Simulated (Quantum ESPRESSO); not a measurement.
## Fe3RhN: energy against a fixed spin moment

Aim: the energy of Fe3RhN as a function of the total spin moment of its primitive cell.

Program: Quantum ESPRESSO 7.5. Level of theory: PBE; plane waves with GBRV 1.5 PBE potentials, no spin-orbit coupling. Results are calculated unless marked as measured.

## 1. Starting point

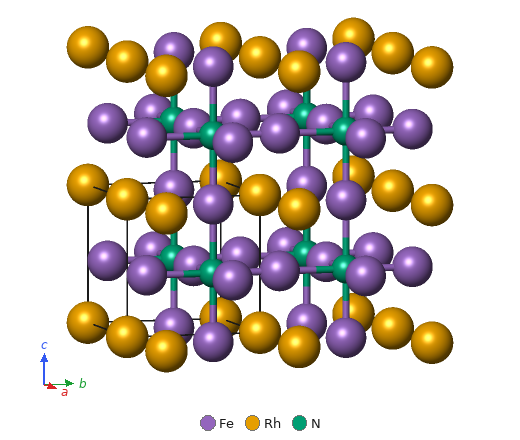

The cell as given, slightly off an axis (iron purple, rhodium orange, nitrogen teal). 2×2×2 cells are drawn. Some periodic images of atoms are drawn too.

As a file:

```cif
data_structure
_symmetry_space_group_name_H-M 'Pm-3m'
_symmetry_Int_Tables_number 221
_cell_length_a 3.8394
_cell_length_b 3.8394
_cell_length_c 3.8394
_cell_angle_alpha 90.000
_cell_angle_beta 90.000
_cell_angle_gamma 90.000
_cell_volume 56.60
loop_
_atom_site_label
_atom_site_type_symbol
_atom_site_symmetry_multiplicity
_atom_site_Wyckoff_symbol
_atom_site_fract_x
_atom_site_fract_y
_atom_site_fract_z
_atom_site_occupancy
Fe1 Fe 3 c 0.00000 0.50000 0.50000 1
Rh1 Rh 1 a 0.00000 0.00000 0.00000 1
N1 N 1 b 0.50000 0.50000 0.50000 1
```

The cell comes from Materials Project 2023-11-01, a database of computed structures, and need not be the stable phase.

The settings of this session are cheaper than careful work needs (see the inputs), so it shows what such settings give, not the properties of the crystal.

## 2. The free run

ASE passes magmoms on as starting_magnetization. pw.x reads values of 1 or more as Bohr magnetons; where all are smaller, it reads them as fractions of the valence charge.

pw.py reads:

```python
from ase import Atoms
from ase.calculators.espresso import Espresso, EspressoProfile

atoms = Atoms(['Fe', 'Fe', 'Fe', 'Rh', 'N'],
    cell=[[3.8394358, 0.0, 0.0],
         [0.0, 3.8394358, 0.0],
         [0.0, 0.0, 3.8394358]],
    scaled_positions=[[0.0, 0.5, 0.5],
         [0.5, 0.5, 0.0],
         [0.5, 0.0, 0.5],
         [0.0, 0.0, 0.0],
         [0.5, 0.5, 0.5]],
    pbc=True,
    magmoms=[2.8, 2.8, 2.8, 0.0, 0.0])
input_data = {
    'control': {'calculation': 'scf', 'prefix': 'pwscf', 'outdir': './tmp', 'disk_io': 'nowf'},
    'system': {'ecutwfc': 40.0, 'ecutrho': 280.0, 'nbnd': 49, 'occupations': 'smearing', 'smearing': 'fd', 'degauss': 0.02204959, 'nspin': 2},
    'electrons': {'conv_thr': 1e-08, 'electron_maxstep': 150, 'mixing_beta': 0.3},
}
atoms.calc = Espresso(
    profile=EspressoProfile(command='mpirun -n 2 pw.x -nk 2', pseudo_dir='pseudo'),
    pseudopotentials={'N': 'n_pbe_v1.2.uspp.F.UPF', 'Rh': 'rh_pbe_v1.4.uspp.F.UPF', 'Fe': 'fe_pbe_v1.5.uspp.F.UPF'},
    input_data=input_data,
    kpts=(8, 8, 8),
    koffset=(0, 0, 0))
atoms.get_potential_energy()
energy = atoms.calc.results['free_energy']
print(f'free energy: {energy:.6f} eV')
print('site moments (muB):', atoms.get_magnetic_moments().round(3))
```

espresso.pwi reads:

```
&CONTROL
   calculation      = 'scf'
   outdir           = './tmp'
   prefix           = 'pwscf'
   disk_io          = 'nowf'
   pseudo_dir       = 'pseudo'
/
&SYSTEM
   nbnd             = 49
   ecutwfc          = 40.0
   ecutrho          = 280.0
   occupations      = 'smearing'
   degauss          = 0.02204959
   smearing         = 'fd'
   nspin            = 2
   starting_magnetization(1) = 2.8
   starting_magnetization(2) = 0.0
   starting_magnetization(3) = 0.0
   ntyp             = 3
   nat              = 5
   ibrav            = 0
/
&ELECTRONS
   electron_maxstep = 150
   conv_thr         = 1e-08
   mixing_beta      = 0.3
/
&IONS
/
&CELL
/
&FCP
/
&RISM
/
ATOMIC_SPECIES
Fe  55.845 fe_pbe_v1.5.uspp.F.UPF
Rh  102.9055 rh_pbe_v1.4.uspp.F.UPF
N  14.007 n_pbe_v1.2.uspp.F.UPF

K_POINTS automatic
8 8 8  0 0 0

CELL_PARAMETERS angstrom
3.83943580000000 0.00000000000000 0.00000000000000
0.00000000000000 3.83943580000000 0.00000000000000
0.00000000000000 0.00000000000000 3.83943580000000

ATOMIC_POSITIONS angstrom
Fe  0.0000000000 1.9197179000 1.9197179000  
Fe  1.9197179000 1.9197179000 0.0000000000  
Fe  1.9197179000 0.0000000000 1.9197179000  
Rh  0.0000000000 0.0000000000 0.0000000000  
N  1.9197179000 1.9197179000 1.9197179000
```

The run is started by

```bash
OMP_NUM_THREADS=1 python3 pw.py > pw.log
```

Log:

```text
free energy: -12822.940889 eV
site moments (muB): [2.176 2.176 2.176 0.655 0.006]

--- espresso.pwo ---
Program PWSCF v.7.5 starts

Warning: card &CELL ignored
Warning: card &FCP ignored
Warning: card &RISM ignored

     Message from routine setup:
     using ibrav=0 with symmetry is DISCOURAGED, use correct ibrav instead

     K-points division:     npool     =       2
     Subspace diagonalization in iterative solution of the eigenvalue problem:

     G-vector sticks info
     --------------------
     sticks:   dense  smooth     PW     G-vecs:    dense   smooth      PW
     Sum        1185     673    213                30215    13133    2301

     Using Slab Decomposition

     bravais-lattice index     =            0
     lattice parameter (alat)  =       7.2555  a.u.
     unit-cell volume          =     381.9432 (a.u.)^3
     number of atoms/cell      =            5
     number of atomic types    =            3
     number of electrons       =        68.00
     number of Kohn-Sham states=           49
     kinetic-energy cutoff     =      40.0000  Ry
     charge density cutoff     =     280.0000  Ry
     scf convergence threshold =      1.0E-08
     mixing beta               =       0.3000
     number of iterations used =            8  plain     mixing
     Exchange-correlation= SLA  PW   PBE  PBE
                           (   1   4   3   4   0   0   0)

     celldm(1)=   7.255482  celldm(2)=   0.000000  celldm(3)=   0.000000
     celldm(4)=   0.000000  celldm(5)=   0.000000  celldm(6)=   0.000000

     crystal axes: (cart. coord. in units of alat)
               a(1) = (   1.000000   0.000000   0.000000 )
               a(2) = (   0.000000   1.000000   0.000000 )
               a(3) = (   0.000000   0.000000   1.000000 )

     reciprocal axes: (cart. coord. in units 2 pi/alat)
               b(1) = (  1.000000  0.000000  0.000000 )
               b(2) = (  0.000000  1.000000  0.000000 )
               b(3) = (  0.000000  0.000000  1.000000 )

     PseudoPot. # 1 for Fe read from file:
     fe_pbe_v1.5.uspp.F.UPF
     Pseudo is Ultrasoft + core correction, Zval = 16.0
     Generated by new atomic code, or converted to UPF format
     Using radial grid of  861 points,  6 beta functions with:
                l(1) =   0
                l(2) =   0
                l(3) =   1
                l(4) =   1
                l(5) =   2
                l(6) =   2
     Q(r) pseudized with  8 coefficients,  rinner =    1.000   1.000   1.000
                                                       1.000   1.000

     PseudoPot. # 2 for Rh read from file:
     rh_pbe_v1.4.uspp.F.UPF
     Pseudo is Ultrasoft + core correction, Zval = 15.0
     Generated by new atomic code, or converted to UPF format
     Using radial grid of  969 points,  7 beta functions with:
                l(1) =   0
                l(2) =   0
                l(3) =   1
                l(4) =   1
                l(5) =   2
                l(6) =   2
                l(7) =   2
     Q(r) pseudized with  8 coefficients,  rinner =    1.200   1.200   1.200
                                                       1.200   1.200

     PseudoPot. # 3 for N  read from file:
     n_pbe_v1.2.uspp.F.UPF
     Pseudo is Ultrasoft + core correction, Zval =  5.0
     Generated by new atomic code, or converted to UPF format
     Using radial grid of  729 points,  4 beta functions with:
                l(1) =   0
                l(2) =   0
                l(3) =   1
                l(4) =   1
     Q(r) pseudized with  8 coefficients,  rinner =    0.900   0.900   0.900

     atomic species   valence    mass     pseudopotential
     Fe               16.00    55.84500     Fe( 1.00)
     Rh               15.00   102.90550     Rh( 1.00)
     N                 5.00    14.00700     N ( 1.00)

     Starting magnetic structure
     atomic species   magnetization
     Fe              0.175
     Rh              0.000
     N               0.000

     48 Sym. Ops., with inversion, found

   Cartesian axes

     site n.     atom                  positions (alat units)
         1        Fe     tau(   1) = (   0.0000000   0.5000000   0.5000000  )
         2        Fe     tau(   2) = (   0.5000000   0.5000000   0.0000000  )
         3        Fe     tau(   3) = (   0.5000000   0.0000000   0.5000000  )
         4        Rh     tau(   4) = (   0.0000000   0.0000000   0.0000000  )
         5        N      tau(   5) = (   0.5000000   0.5000000   0.5000000  )

     number of k points=    35  Fermi-Dirac smearing, width (Ry)=  0.0220
                       cart. coord. in units 2pi/alat
        k(    1) = (   0.0000000   0.0000000   0.0000000), wk =   0.0019531
        k(    2) = (   0.0000000   0.0000000   0.1250000), wk =   0.0117188
        k(    3) = (   0.0000000   0.0000000   0.2500000), wk =   0.0117188
        k(    4) = (   0.0000000   0.0000000   0.3750000), wk =   0.0117188
        k(    5) = (   0.0000000   0.0000000  -0.5000000), wk =   0.0058594
        [... 30 further k-points ...]

     Dense  grid:    30215 G-vectors     FFT dimensions: (  40,  40,  40)

     Smooth grid:    13133 G-vectors     FFT dimensions: (  30,  30,  30)

     Check: negative core charge=   -0.000043
     Generating pointlists ...
     new r_m :   0.2063 (alat units)  1.4964 (a.u.) for type    1
     new r_m :   0.2917 (alat units)  2.1163 (a.u.) for type    2
     new r_m :   0.2063 (alat units)  1.4964 (a.u.) for type    3

     Initial potential from superposition of free atoms

     starting charge      64.4999, renormalised to      68.0000

     negative rho (up, down):  3.042E-02 3.047E-02
     Starting wfcs are   55 randomized atomic wfcs

     Self-consistent Calculation

     iteration #  1     ecut=    40.00 Ry     beta= 0.30
     Davidson diagonalization with overlap
     ethr =  1.00E-02,  avg # of iterations =  2.9

     negative rho (up, down):  3.145E-02 3.181E-02

     total energy              =    -941.17185271 Ry
     estimated scf accuracy    <       6.05375137 Ry

     total magnetization       =     6.07 Bohr mag/cell
     absolute magnetization    =     6.22 Bohr mag/cell

     iteration #  2     ecut=    40.00 Ry     beta= 0.30
     Davidson diagonalization with overlap
     ethr =  8.90E-03,  avg # of iterations =  2.0

     negative rho (up, down):  3.051E-02 3.116E-02

     total energy              =    -942.07507423 Ry
     estimated scf accuracy    <       1.70750393 Ry

     total magnetization       =     7.27 Bohr mag/cell
     absolute magnetization    =     7.63 Bohr mag/cell

     iteration #  3     ecut=    40.00 Ry     beta= 0.30
     Davidson diagonalization with overlap
     ethr =  2.51E-03,  avg # of iterations =  1.8

     negative rho (up, down):  3.075E-02 3.154E-02

     total energy              =    -942.01828833 Ry
     estimated scf accuracy    <       5.15180252 Ry

     total magnetization       =     5.24 Bohr mag/cell
     absolute magnetization    =     5.50 Bohr mag/cell

     [... further iterations left out ...]

     iteration # 12     ecut=    40.00 Ry     beta= 0.30
     Davidson diagonalization with overlap
     ethr =  2.04E-08,  avg # of iterations =  1.7

     negative rho (up, down):  2.826E-02 3.202E-02

     total energy              =    -942.46885403 Ry
     estimated scf accuracy    <       0.00000098 Ry

     total magnetization       =     7.67 Bohr mag/cell
     absolute magnetization    =     7.97 Bohr mag/cell

     iteration # 13     ecut=    40.00 Ry     beta= 0.30
     Davidson diagonalization with overlap
     ethr =  1.44E-09,  avg # of iterations =  2.0

     negative rho (up, down):  2.826E-02 3.201E-02

     total energy              =    -942.46885428 Ry
     estimated scf accuracy    <       0.00000010 Ry

     total magnetization       =     7.67 Bohr mag/cell
     absolute magnetization    =     7.97 Bohr mag/cell

     iteration # 14     ecut=    40.00 Ry     beta= 0.30
     Davidson diagonalization with overlap
     ethr =  1.40E-10,  avg # of iterations =  2.0

     negative rho (up, down):  2.826E-02 3.202E-02

     total energy              =    -942.46885436 Ry
     estimated scf accuracy    <       0.00000021 Ry

     total magnetization       =     7.67 Bohr mag/cell
     absolute magnetization    =     7.97 Bohr mag/cell

     iteration # 15     ecut=    40.00 Ry     beta= 0.30
     Davidson diagonalization with overlap
     ethr =  1.40E-10,  avg # of iterations =  1.8

     negative rho (up, down):  2.826E-02 3.202E-02

     Magnetic moment per site  (integrated on atomic sphere of radius R)
     atom   1 (R=0.206)  charge= 13.0289  magn=  2.1761
     atom   2 (R=0.206)  charge= 13.0289  magn=  2.1761
     atom   3 (R=0.206)  charge= 13.0289  magn=  2.1761
     atom   4 (R=0.292)  charge= 13.2519  magn=  0.6548
     atom   5 (R=0.206)  charge=  4.2295  magn=  0.0061

     End of self-consistent calculation

     [... lines left out ...]
     the Fermi energy is    17.5302 ev

!    total energy              =    -942.46885440 Ry
     estimated scf accuracy    <          3.1E-09 Ry
     smearing contrib. (-TS)   =      -0.12216095 Ry
     internal energy E=F+TS    =    -942.34669344 Ry

     The total energy is F=E-TS. E is the sum of the following terms:
     one-electron contribution =    -405.36601503 Ry
     hartree contribution      =     245.99663524 Ry
     xc contribution           =    -123.02243750 Ry
     ewald contribution        =    -659.95487615 Ry

     total magnetization       =     7.67 Bohr mag/cell
     absolute magnetization    =     7.97 Bohr mag/cell

     convergence has been achieved in  15 iterations

=------------------------------------------------------------------------------=
   JOB DONE.
=------------------------------------------------------------------------------=
```

It took 56 s on 2 MPI ranks of Arm Neoverse V2, shared host; peak memory 0.46 GiB; 1.8 min of CPU time.

Spin moment in the atom's sphere by atom:

| atom | spin moment in the atom's sphere (μB) |
| --- | --- |
| Fe1 | 2.18 |
| Fe2 | 2.18 |
| Fe3 | 2.18 |
| Rh4 | 0.65 |
| N5 | 0.01 |

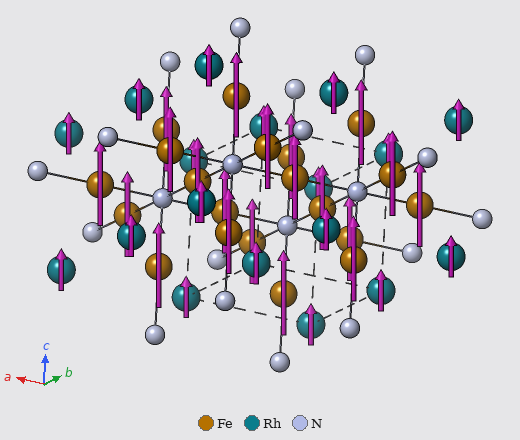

Spin moment in the atom's sphere as arrows, the longest 2.18 μB. Up and down stand for the sign. Arrows give size and sign along the axis of quantisation, drawn up and down the page. Each arrow also spans its atom, so small moments look longer than they are. 2×2×1 cells are drawn. Some periodic images of atoms are drawn too.

Read from the output:

| Quantity | Value |
| --- | --- |
| smearing term TS | 1.662 eV |
| magnetization | 7.671 μB |
| absolute magnetization | 7.974 μB |
| final state | ferromagnetic |

## 3. Moment fixed at 0 μB

The two spin channels are filled to separate Fermi energies, so that the total moment meets the target. Half of the up one less the down one is the slope dE/dM.

pw.py, as its differences from that of step 2:

```diff
@@ -13,6 +13,6 @@
     pbc=True,
-    magmoms=[2.8, 2.8, 2.8, 0.0, 0.0])
+    magmoms=[0.14, 0.14, 0.14, 0.0, 0.0])
 input_data = {
     'control': {'calculation': 'scf', 'prefix': 'pwscf', 'outdir': './tmp', 'disk_io': 'nowf'},
-    'system': {'ecutwfc': 40.0, 'ecutrho': 280.0, 'nbnd': 49, 'occupations': 'smearing', 'smearing': 'fd', 'degauss': 0.02204959, 'nspin': 2},
+    'system': {'ecutwfc': 40.0, 'ecutrho': 280.0, 'nbnd': 50, 'occupations': 'smearing', 'smearing': 'fd', 'degauss': 0.02204959, 'nspin': 2, 'tot_magnetization': 0.0},
     'electrons': {'conv_thr': 1e-08, 'electron_maxstep': 150, 'mixing_beta': 0.3},
```

espresso.pwi, as its differences from that of step 2:

```diff
@@ -8,3 +8,4 @@
 &SYSTEM
-   nbnd             = 49
+   nbnd             = 50
+   tot_magnetization = 0.0
    ecutwfc          = 40.0
@@ -15,3 +16,3 @@
    nspin            = 2
-   starting_magnetization(1) = 2.8
+   starting_magnetization(1) = 0.14
    starting_magnetization(2) = 0.0
```

The run is started by

```bash
OMP_NUM_THREADS=1 python3 pw.py > pw.log
```

Log:

```text
     [... lines left out ...]
free energy: -12822.309685 eV
site moments (muB): [ 0.  0.  0. -0. -0.]
--- espresso.pwo ---
Program PWSCF v.7.5 starts
     [... lines left out ...]
     number of atoms/cell      =            5
     [... lines left out ...]
     number of electrons       =        68.00 (up:  34.00, down:  34.00)
     number of Kohn-Sham states=           50
     kinetic-energy cutoff     =      40.0000  Ry
     charge density cutoff     =     280.0000  Ry
     scf convergence threshold =      1.0E-08
     [... lines left out ...]
     48 Sym. Ops., with inversion, found
     [... lines left out ...]
     number of k points=    35  Fermi-Dirac smearing, width (Ry)=  0.0220
     [... lines left out ...]
     iteration # 16     ecut=    40.00 Ry     beta= 0.30
     [... lines left out ...]
     Magnetic moment per site  (integrated on atomic sphere of radius R)
     atom   1 (R=0.206)  charge= 13.0377  magn=  0.0001
     atom   2 (R=0.206)  charge= 13.0377  magn=  0.0001
     atom   3 (R=0.206)  charge= 13.0377  magn=  0.0001
     atom   4 (R=0.292)  charge= 13.2109  magn= -0.0001
     atom   5 (R=0.206)  charge=  4.1999  magn= -0.0000
     [... lines left out ...]
     the spin up/dw Fermi energies are    17.3602   17.3603 ev
!    total energy              =    -942.42246175 Ry
     estimated scf accuracy    <          6.5E-09 Ry
     smearing contrib. (-TS)   =      -0.19439251 Ry
     [... lines left out ...]
     total magnetization       =    -0.00 Bohr mag/cell
     absolute magnetization    =     0.00 Bohr mag/cell
     convergence has been achieved in  16 iterations
```

It took 61 s on 2 MPI ranks; peak memory 0.46 GiB.

This step gave:

| Quantity | Value |
| --- | --- |
| magnetization | 0 μB |
| absolute magnetization | 0 μB |
| half the difference of the two Fermi energies | 0 meV |
| largest moment | 0 μB |

## 4. Moment fixed at 1.036 μB

pw.py, as its differences from that of step 3:

```diff
@@ -13,6 +13,6 @@
     pbc=True,
-    magmoms=[0.14, 0.14, 0.14, 0.0, 0.0])
+    magmoms=[0.3453, 0.3453, 0.3453, 0.0, 0.0])
 input_data = {
     'control': {'calculation': 'scf', 'prefix': 'pwscf', 'outdir': './tmp', 'disk_io': 'nowf'},
-    'system': {'ecutwfc': 40.0, 'ecutrho': 280.0, 'nbnd': 50, 'occupations': 'smearing', 'smearing': 'fd', 'degauss': 0.02204959, 'nspin': 2, 'tot_magnetization': 0.0},
+    'system': {'ecutwfc': 40.0, 'ecutrho': 280.0, 'nbnd': 50, 'occupations': 'smearing', 'smearing': 'fd', 'degauss': 0.02204959, 'nspin': 2, 'tot_magnetization': 1.036},
     'electrons': {'conv_thr': 1e-08, 'electron_maxstep': 150, 'mixing_beta': 0.3},
```

The run is started by

```bash
OMP_NUM_THREADS=1 python3 pw.py > pw.log
```

Log:

```text
     [... lines left out ...]
free energy: -12822.332476 eV
site moments (muB): [ 0.332  0.332  0.332  0.011 -0.012]
--- espresso.pwo ---
Program PWSCF v.7.5 starts
     [... lines left out ...]
     number of atoms/cell      =            5
     [... lines left out ...]
     number of electrons       =        68.00 (up:  34.52, down:  33.48)
     number of Kohn-Sham states=           50
     kinetic-energy cutoff     =      40.0000  Ry
     charge density cutoff     =     280.0000  Ry
     scf convergence threshold =      1.0E-08
     [... lines left out ...]
     48 Sym. Ops., with inversion, found
     [... lines left out ...]
     number of k points=    35  Fermi-Dirac smearing, width (Ry)=  0.0220
     [... lines left out ...]
     iteration # 19     ecut=    40.00 Ry     beta= 0.30
     [... lines left out ...]
     Magnetic moment per site  (integrated on atomic sphere of radius R)
     atom   1 (R=0.206)  charge= 13.0377  magn=  0.3316
     atom   2 (R=0.206)  charge= 13.0377  magn=  0.3316
     atom   3 (R=0.206)  charge= 13.0377  magn=  0.3316
     atom   4 (R=0.292)  charge= 13.2116  magn=  0.0113
     atom   5 (R=0.206)  charge=  4.2003  magn= -0.0116
     [... lines left out ...]
     the spin up/dw Fermi energies are    17.3192   17.4063 ev
!    total energy              =    -942.42413687 Ry
     estimated scf accuracy    <          9.4E-10 Ry
     smearing contrib. (-TS)   =      -0.19279755 Ry
     [... lines left out ...]
     total magnetization       =     1.04 Bohr mag/cell
     absolute magnetization    =     1.16 Bohr mag/cell
     convergence has been achieved in  19 iterations
```

The job ended after 71 s (2 MPI ranks; peak memory 0.4 GiB; 2.3 min of CPU time).

Spin moment in the atom's sphere by atom:

| atom | spin moment in the atom's sphere (μB) |
| --- | --- |
| Fe1 | 0.332 |
| Fe2 | 0.332 |
| Fe3 | 0.332 |
| Rh4 | 0.011 |
| N5 | -0.012 |

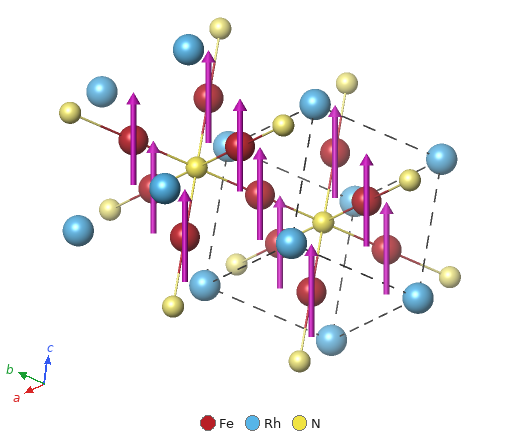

Spin moment in the atom's sphere as arrows, the longest 0.332 μB. Up and down stand for the sign. Arrows give size and sign along the axis of quantisation, drawn up and down the page. 1×2×1 cells are drawn. Some periodic images of atoms are drawn too.

This step gave:

```yaml
magnetization: 1.036 μB
absolute_magnetization: 1.159 μB
half_the_difference_of_the_two_fermi_energies: -43.6 meV
```

(Part 1 of 2 ends here.)

[Logs and program files are shortened in this print: banners, set-up blocks, solver, clock and traceback lines can be left out without a mark of their own.]

[Logs are printed without paths, hosts, clocks, repeated set-up lines and the standing remarks that a program may print on its own settings, such as how far it seeks lower states.]

[Hosts, paths, dates, database ids (printed as entryN), source tags and the programs' standing remarks are cut or masked in the printed files.]

[Where a cell is said to come from a database of computed structures, the database is the Materials Project.]
